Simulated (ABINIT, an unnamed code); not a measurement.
Two runs on PtSe2 (P-3m1).

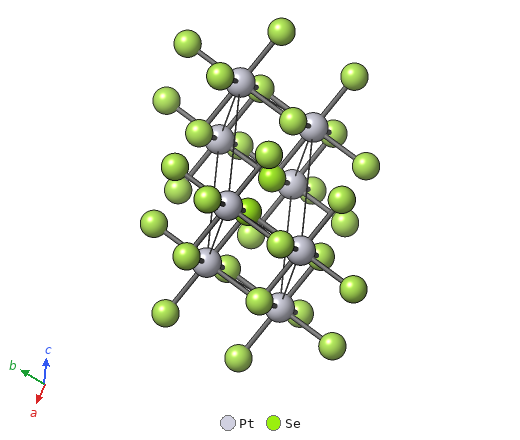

The structure (platinum light grey, selenium green). Some periodic images of atoms are drawn too.

The structure is trigonal, space group P-3m1 (No. 164). The conventional cell has a = 3.717 Å, b = 3.717 Å, c = 5.820 Å, α = 90.00°, β = 90.00°, γ = 120.00°. Nearest to Pt lie 6 Se at 2.52 Å. Nearest to Se lie 3 Pt at 2.52 Å. Farther neighbours and most contacts between anions are not listed.

```
Pt Se
1.0
     3.71731    0.00000    0.00000
    -1.85865    3.21928    0.00000
     0.00000    0.00000    5.82007
Pt Se
1 2
Cartesian
  0.0000 0.0000 0.0000
  1.8587 1.0731 4.5083
  0.0000 2.1462 1.3118
```

The cell and positions are those that the Materials Project relaxed with its own functionals (PBE, PBE+U or r2SCAN), kept fixed. Spin-orbit coupling is left out unless a run names it.

The first (ABINIT, G0W0 on PBE, norm-conserving files, 3×3×2 mesh, 215 bands, screening to 176.9 eV, Godby-Needs plasmon pole) moved the gap on the mesh from 0.74 eV to 1.55 eV.

Question: What gap does the second give (unnamed code, G0W0 on PBE, norm-conserving files, 3×3×2 mesh, 215 bands, screening to 176.87 eV, contour deformation)?

1.51 eV, that is −0.03 eV from the first. The starting gaps already differ by +0.03 eV, and the corrections by −0.06 eV.

In the G0W0 run levels were corrected at 3 k points alone, so a gap called «on the mesh» is the least over those, and an edge elsewhere would be missed.

A denser mesh or path gives a starting gap of 0.60 eV: the GW mesh misses a band edge, so its gaps are not the fundamental one.

Measured cost of this study's runs, whether or not they are used above (PBE, PtSe2, 3 atoms), on shared hosts:

| program | run | k-mesh | cutoff | bands | empty bands | screening cutoff | frequencies | hardware | wall time |
| --- | --- | --- | --- | --- | --- | --- | --- | --- | --- |
| unnamed code | G0W0 | 3×3×2 | 1306.2 eV | – | 182 | 176.9 eV | contour deformation | 8 threads of Arm Neoverse V2 | 14 s |

Each time is that of one step. Some steps read the files of earlier runs, which need not all be listed here.

[Paths, hosts, dates, memory and timing lines, banners, echoed tables and standing remarks are left out of the program output.]

[Logs are printed without paths, hosts, clocks, repeated set-up lines and the standing remarks that a program may print on its own settings, such as how far it seeks lower states.]

[Runs of the session that timed out or met a known fault of the program may be left out.]

[Hosts, paths, dates, database ids (printed as entryN), source tags and the programs' standing remarks are cut or masked in the printed files.]

[G0W0 gaps are taken among the corrected bands and points alone; a level outside them can change the order at an edge.]

[Where the unnamed code stands beside ABINIT at settings called matched, ABINIT's density can come from a denser mesh and the files from another edition; pairs whose starting gaps differed by over 0.03 eV were left out, so agreement reads better than it is.]
